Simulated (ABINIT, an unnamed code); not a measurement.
## A GW chain in ABINIT: Cu2O (Cuprite)

Aim: the G0W0 gap of Cu2O (Cuprite) on LDA, step by step.

Main program and level: ABINIT 10.8.3; LDA and many-body steps on it, plane waves.

The database entry behind the starting cell differs from later determinations by our own check (0.1 to 0.3 % short, probably kX units), so it need not match the best structure at ambient conditions.

In doubt: a PseudoDojo file used here is known to give poor structures and forces, which bears on pressures, cells, forces and phonons.

**1. The starting structure**

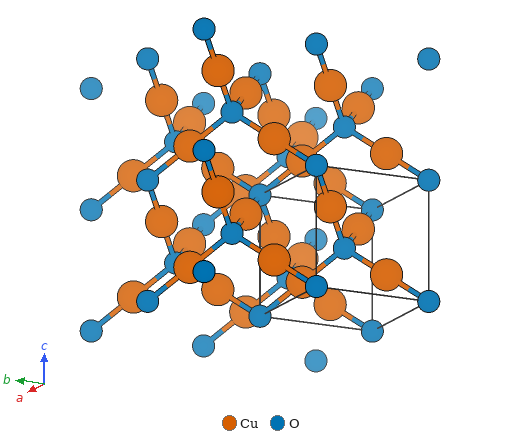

The starting structure, seen from a free direction (copper orange, oxygen blue). 2×2×2 cells are drawn. Bonds to atoms that aren't drawn are left out. Some periodic images of atoms are drawn too.

Coordinates:

```cif
data_structure
_symmetry_space_group_name_H-M 'P 1'
_symmetry_Int_Tables_number 1
_cell_length_a 4.2600
_cell_length_b 4.2600
_cell_length_c 4.2600
_cell_angle_alpha 90.000
_cell_angle_beta 90.000
_cell_angle_gamma 90.000
_cell_volume 77.31
loop_
_atom_site_label
_atom_site_type_symbol
_atom_site_fract_x
_atom_site_fract_y
_atom_site_fract_z
_atom_site_occupancy
Cu1 Cu 0.25000 0.25000 0.25000 1
Cu2 Cu 0.25000 0.75000 0.75000 1
Cu3 Cu 0.75000 0.75000 0.25000 1
Cu4 Cu 0.75000 0.25000 0.75000 1
O5 O 0.00000 0.00000 0.00000 1
O6 O 0.50000 0.50000 0.50000 1
```

The cell and positions come from the Crystallography Open Database and are kept as given unless a step says otherwise.

**2. Ground state**

This step: ABINIT 10.8.3; DFT, LDA, plane waves, norm-conserving pseudopotentials.

The ground-state density comes first.

The input, run.abi:

```
acell 3*1.0 Angstrom
rprim 
  4.260000000000 0.000000000000 0.000000000000
  0.000000000000 4.260000000000 0.000000000000
  0.000000000000 0.000000000000 4.260000000000
ntypat 2
znucl 29 8
natom 6
typat 1 1 1 1 2 2
xred 
  0.250000000000 0.250000000000 0.250000000000
  0.250000000000 0.750000000000 0.750000000000
  0.750000000000 0.750000000000 0.250000000000
  0.750000000000 0.250000000000 0.750000000000
  0.000000000000 0.000000000000 0.000000000000
  0.500000000000 0.500000000000 0.500000000000
pp_dirpath "pseudos"
pseudos "Cu.upf, O.upf"
ecut 38
ngkpt 6 6 6
nshiftk 1
shiftk 0 0 0
kptopt 1
chksymbreak 0
nband 51
occopt 1
tolvrs 1e-10
nstep 60
prtwf 0
optforces 0
optstress 0
indata_prefix "in"
outdata_prefix "out"
tmpdata_prefix "tmp"
```

Launch:

```
> OMP_NUM_THREADS=1 mpirun -n 16 abinit run.abi > log
```

Numbers of over 12 decimals in the logs are rounded to 6 here.

The log of the run:

```text
.Version 10.8.3 of ABINIT. v10.8.2 released Aug 2026.

 Symmetries : space group Pn -3 m (#224); Bravais cP (primitive cubic)
================================================================================
 Values of the parameters that define the memory need of the present run
     intxc =       0    ionmov =       0      iscf =       7    lmnmax =       6
     lnmax =       6     mgfft =      48  mpssoang =       3    mqgrid =    3001
     natom =       6  nloc_mem =       1    nspden =       1   nspinor =       1
    nsppol =       1      nsym =      48    n1xccc =    2501    ntypat =       2
    occopt =       1   xclevel =       1
-    mband =          51        mffmem =           1         mkmem =           2
       mpw =        5868          nfft =      110592          nkpt =          20
================================================================================
  Rough estimation (10% accuracy) of disk space for files :
================================================================================

--------------------------------------------------------------------------------
------------- Echo of variables that govern the present computation ------------
--------------------------------------------------------------------------------
 -outvars: echo values of preprocessed input variables --------
            acell      1.8897261259E+00  1.8897261259E+00  1.8897261259E+00 Bohr

      chksymbreak           0
             ecut      3.80000000E+01 Hartree
-          fftalg         312

              ixc       -1012
              kpt      0.00000000E+00  0.00000000E+00  0.00000000E+00
                       1.66666667E-01  0.00000000E+00  0.00000000E+00
                       3.33333333E-01  0.00000000E+00  0.00000000E+00
                       5.00000000E-01  0.00000000E+00  0.00000000E+00
                       1.66666667E-01  1.66666667E-01  0.00000000E+00
                       3.33333333E-01  1.66666667E-01  0.00000000E+00
                       5.00000000E-01  1.66666667E-01  0.00000000E+00
                       3.33333333E-01  3.33333333E-01  0.00000000E+00
                       5.00000000E-01  3.33333333E-01  0.00000000E+00
   [... 9 further rows ...]
                       5.00000000E-01  5.00000000E-01  3.33333333E-01
                       5.00000000E-01  5.00000000E-01  5.00000000E-01
         kptrlatt        6    0    0      0    6    0      0    0    6
          kptrlen      4.83013998E+01
P           mkmem           2
            natom           6
            nband          51
            ngfft          48      48      48
             nkpt          20
            nstep          60
             nsym          48
           ntypat           2
              occ      2.000000  2.000000  2.000000  2.000000  2.000000  2.000000
                       2.000000  2.000000  2.000000  2.000000  2.000000  2.000000
                       2.000000  2.000000  2.000000  2.000000  2.000000  2.000000
                       2.000000  2.000000  2.000000  2.000000  2.000000  2.000000
                       2.000000  2.000000  2.000000  2.000000  2.000000  2.000000
                       2.000000  2.000000  2.000000  2.000000  2.000000  2.000000
                       2.000000  2.000000  2.000000  2.000000  2.000000  2.000000
                       2.000000  2.000000  0.000000  0.000000  0.000000  0.000000
[...]
optforces           0
        optstress           0
            prtwf           0
            rprim      4.2600000000E+00  0.0000000000E+00  0.0000000000E+00
[...]
spgroup         224

           tolvrs      1.00000000E-10

             xred      2.5000000000E-01  2.5000000000E-01  2.5000000000E-01
[...]
znucl       29.00000    8.00000

================================================================================

 chkinp: Checking input parameters for consistency.

================================================================================
== DATASET  1 ==================================================================
-   mpi_nproc: 16, omp_nthreads: 1 (-1 if OMP is not activated)
-    --> not optimal distribution: autoparal keyword recommended in input file <--

--- !DatasetInfo
iteration_state: {dtset: 1, }
dimensions: {natom: 6, nkpt: 20, mband: 51, nsppol: 1, nspinor: 1, nspden: 1, mpw: 5868, }
cutoff_energies: {ecut:  38.0, pawecutdg:  -1.0, }
electrons: {nelect:   8.80000000E+01, charge:   0.00000000E+00, occopt:   1.00000000E+00, tsmear:   1.00000000E-02, }

 Real(R)+Recip(G) space primitive vectors, cartesian coordinates (Bohr,Bohr^-1):
 R(1)=  8.0502333  0.0000000  0.0000000  G(1)=  0.1242200  0.0000000  0.0000000
 R(2)=  0.0000000  8.0502333  0.0000000  G(2)=  0.0000000  0.1242200  0.0000000
 R(3)=  0.0000000  0.0000000  8.0502333  G(3)=  0.0000000  0.0000000  0.1242200
 Unit cell volume ucvol=  5.2170548E+02 bohr^3
 Angles (23,13,12)=  9.00000000E+01  9.00000000E+01  9.00000000E+01 degrees

 getcut: wavevector=  0.0000  0.0000  0.0000  ngfft=  48  48  48
         ecut(hartree)=     38.000   => boxcut(ratio)=   2.14870

--- Pseudopotential description ------------------------------------------------
- Cu Generated using ONCVPSP code by D. R. Hamann
- 29.00000  19.00000  180309                  znucl, zion, pspdat
12 -1012 2 -1 1456                            pspcod,pspxc,lmax,lloc,mmax
     nproj     2     2     2
  pspatm : epsatm=   21.75811831
         --- l  ekb(1:nproj) -->
[...]
pspatm: atomic psp has been read  and splines computed

- O Generated using ONCVPSP code by D. R. Hamann
-  8.00000   6.00000  201201                  znucl, zion, pspdat
12 -1012 2 -1 926                             pspcod,pspxc,lmax,lloc,mmax
     nproj     2     2     1
  pspatm : epsatm=    6.27558587
         --- l  ekb(1:nproj) -->
[...]
2   -1.033686
 pspatm: atomic psp has been read  and splines computed

   8.76336076E+03                                ecore*ucvol(ha*bohr**3)
--------------------------------------------------------------------------------

_setup2: Arith. and geom. avg. npw (full set) are    5836.662    5836.634

================================================================================

--- !BeginCycle
iteration_state: {dtset: 1, }
solver: {iscf: 7, nstep: 60, nline: 4, wfoptalg: 0, }
tolerances: {tolvrs: 1.00E-10, }

     iter   Etot(hartree)      deltaE(h)  residm     vres2
 ETOT  1  -784.14639239281    -7.841E+02 3.259E-01 9.861E+03
 ETOT  2  -782.04299553574     2.103E+00 1.081E-01 2.921E+04
 ETOT  3  -789.81739263727    -7.774E+00 1.300E-01 2.800E+03
 ETOT  4  -790.23134401585    -4.140E-01 4.800E-02 1.651E+03
 ETOT  5  -790.53440186228    -3.031E-01 3.593E-03 6.741E+02
 ETOT  6  -790.73964943487    -2.052E-01 1.744E-03 7.631E+01
 ETOT  7  -790.76195114227    -2.230E-02 7.934E-04 1.218E+01
 ETOT  8  -790.76639522840    -4.444E-03 5.165E-04 2.396E-01
 ETOT  9  -790.76648162720    -8.640E-05 6.415E-04 1.507E-02
 ETOT 10  -790.76648638623    -4.759E-06 3.068E-04 1.041E-03
 ETOT 11  -790.76648674000    -3.538E-07 4.627E-04 3.888E-05
 ETOT 12  -790.76648675207    -1.208E-08 3.666E-04 5.637E-06
 ETOT 13  -790.76648675404    -1.970E-09 4.995E-04 9.629E-08
 ETOT 14  -790.76648675409    -5.059E-11 2.879E-04 7.188E-11

 At SCF step   14       vres2   =  7.19E-11 < tolvrs=  1.00E-10 =>converged.

--- !ResultsGS
iteration_state: {dtset: 1, }
comment   : Summary of ground state results
lattice_vectors:
- [  8.0502333,   0.0000000,   0.0000000, ]
- [  0.0000000,   8.0502333,   0.0000000, ]
- [  0.0000000,   0.0000000,   8.0502333, ]
lattice_lengths: [   8.05023,    8.05023,    8.05023, ]
lattice_angles: [ 90.000,  90.000,  90.000, ] # degrees, (23, 13, 12)
lattice_volume:   5.2170548E+02
convergence: {deltae: -5.059E-11, res2:  7.188E-11, residm:  2.879E-04, diffor:  0.000E+00, }
etotal    :  -7.90766487E+02
entropy   :   0.00000000E+00
fermie    :   2.10374733E-01
cartesian_stress_tensor: null
pressure_GPa: null
xred      :
- [  2.5000E-01,   2.5000E-01,   2.5000E-01, Cu]
- [  2.5000E-01,   7.5000E-01,   7.5000E-01, Cu]
- [  7.5000E-01,   7.5000E-01,   2.5000E-01, Cu]
- [  7.5000E-01,   2.5000E-01,   7.5000E-01, Cu]
- [  0.0000E+00,   0.0000E+00,   0.0000E+00,  O]
- [  5.0000E-01,   5.0000E-01,   5.0000E-01,  O]
cartesian_forces: null
force_length_stats: {min: null, max: null, mean: null, }

 Integrated electronic density in atomic spheres:
 ------------------------------------------------
 Atom  Sphere_radius  Integrated_density
[...]
================================================================================

 ----iterations are completed or convergence reached----

 Mean square residual over all n,k,spin=   57.627E-08; max=  28.793E-05
 reduced coordinates (array xred) for    6 atoms
[...]
0.750000000000      0.750000000000      0.250000000000
       0.750000000000      0.250000000000      0.750000000000
       0.000000000000      0.000000000000      0.000000000000
       0.500000000000      0.500000000000      0.500000000000
 rms dE/dt=  0.0000E+00; max dE/dt=  0.0000E+00; dE/dt below (all hartree)
    1       0.000000000000      0.000000000000      0.000000000000
    2       0.000000000000      0.000000000000      0.000000000000
    3       0.000000000000      0.000000000000      0.000000000000
    4       0.000000000000      0.000000000000      0.000000000000
    5       0.000000000000      0.000000000000      0.000000000000
    6       0.000000000000      0.000000000000      0.000000000000

 cartesian coordinates (angstrom) at end:
    1      1.065000     1.065000     1.065000
    2      1.065000     3.195000     3.195000
    3      3.195000     3.195000     1.065000
    4      3.195000     1.065000     3.195000
    5      0.000000     0.000000     0.000000
    6      2.130000     2.130000     2.130000
 length scales=  1.889726125908  1.889726125908  1.889726125908 bohr
              =  1.000000000000  1.000000000000  1.000000000000 angstroms
 prteigrs : about to open file out_EIG
 Fermi (or HOMO) energy (hartree) =   0.21037   Average Vxc (hartree)=  -0.43992
 Eigenvalues (hartree) for nkpt=  20  k points:
 kpt#   1, nband= 51, wtk=  0.00463, kpt=  0.0000  0.0000  0.0000 (reduced coord)
  -3.87814   -3.87807   -3.87807   -3.87807   -2.33609   -2.33557   -2.33557   -2.33557
  -2.32558   -2.32558   -2.32526   -2.32526   -2.32526   -2.32522   -2.32522   -2.32522
  -0.52083   -0.49142   -0.06064   -0.06064   -0.06064    0.02981    0.03038    0.03038
   0.03038    0.10086    0.10086    0.10394    0.10394    0.10394    0.13859    0.13859
   0.14242    0.14242    0.14242    0.14741    0.14741    0.14741    0.15692    0.15692
   0.15692    0.21037    0.21037    0.21037    0.22904    0.25425    0.25425    0.49766
   0.49766    0.49766    0.54945
 prteigrs : prtvol=0 or 1, do not print more k-points.

--- !EnergyTerms
iteration_state     : {dtset: 1, }
comment             : Components of total free energy in Hartree
kinetic             :  3.70169259122225E+02
hartree             :  2.78384557551548E+02
xc                  : -1.00265602295433E+02
Ewald energy        : -4.50188719933663E+02
psp_core            :  1.67975248079949E+01
local_psp           : -7.65600981421056E+02
non_local_psp       : -1.40062524585709E+02
total_energy        : -7.90766486754093E+02
total_energy_eV     : -2.15178523014430E+04
band_energy         : -8.36920229369771E+01

== END DATASET(S) ==============================================================
================================================================================

 -outvars: echo values of variables after computation  --------
           etotal     -7.9076648675E+02
            nband          51
             nkpt          20
          spgroup         224
 [... the other variables as echoed above ...]

 Calculation completed.
```

Run time: 59 s. Hardware: 16 MPI ranks of Arm Neoverse N1, shared host; peak memory 1.3 GiB; 16 min of CPU time.

This step gave:

```
total energy               : -21517.8523 eV
gap                        : 0.5080 eV
k of the valence top       : 0, 0, 0
k of the conduction bottom : 0, 0, 0
least direct gap           : 0.5080 eV
```

The gap is direct, at Γ.

(Continued in part 2 of 3.)

[Paths, hosts, dates, memory and timing lines, banners, echoed tables and standing remarks are left out of the program output.]

[Logs are printed without paths, hosts, clocks, repeated set-up lines and the standing remarks that a program may print on its own settings, such as how far it seeks lower states.]

[Runs of the session that timed out or met a known fault of the program may be left out.]

[Hosts, paths, dates, database ids (printed as entryN), source tags and the programs' standing remarks are cut or masked in the printed files.]

[G0W0 gaps are taken among the corrected bands and points alone; a level outside them can change the order at an edge.]

[Where the unnamed code stands beside ABINIT at settings called matched, ABINIT's density can come from a denser mesh and the files from another edition; pairs whose starting gaps differed by over 0.03 eV were left out, so agreement reads better than it is.]
